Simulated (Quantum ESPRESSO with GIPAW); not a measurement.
# Parts of the ¹³C shielding in C₂H₃N

C₂H₃N (space group Cmc2₁, No. 36). Shieldings were computed by the GIPAW method with PBEsol in Quantum ESPRESSO, after the atoms had been relaxed in the given cell. The method adds up four parts: the currents of the core electrons, of the valence electrons as smooth waves, and two corrections for what these waves miss close to the nucleus, one diamagnetic and one paramagnetic.

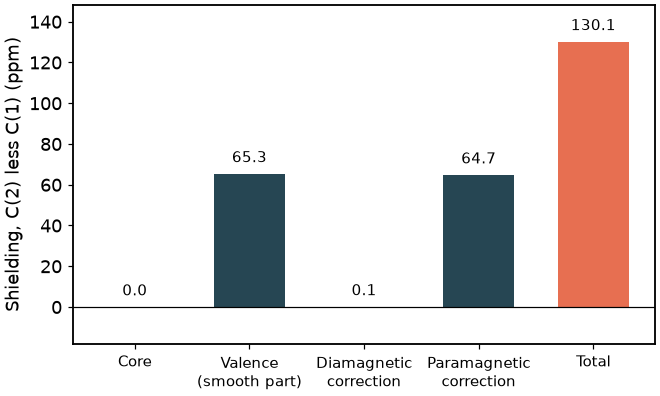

| site | neighbours | core | valence | diamagnetic corr. | paramagnetic corr. | shielding (ppm) |
| --- | --- | --- | --- | --- | --- | --- |
| C(1) | one N and one C at 1.17 to 1.44 Å | 200.0 | −54.9 | 4.8 | −114.7 | 35.1 |
| C(2) | one C and three H at 1.10 to 1.44 Å | 200.0 | 10.4 | 4.8 | −50.0 | 165.2 |

C(2) is shielded by 130.1 ppm more than C(1). The largest parts of the difference are 65.3 ppm from the smooth valence part and 64.7 ppm from the paramagnetic correction. The core part is that of the free atom and so the same on both.

Measured cost of this study's runs, whether or not they are used above (PBEsol, H3C2N, 12 atoms, k-mesh 4×4×2, cutoff 55 Ry), all on 4 MPI ranks of Arm Neoverse V1, shared host:

| program | run | wall time |
| --- | --- | --- |
| Quantum ESPRESSO's pw.x | SCF | 18 s |
| Quantum ESPRESSO's gipaw.x | NMR shieldings | 2.3 min |

Each time is that of one step. Some steps read the files of earlier runs, which need not all be listed here.

[This study's Quantum ESPRESSO runs used a patched development version (8.0dev).]
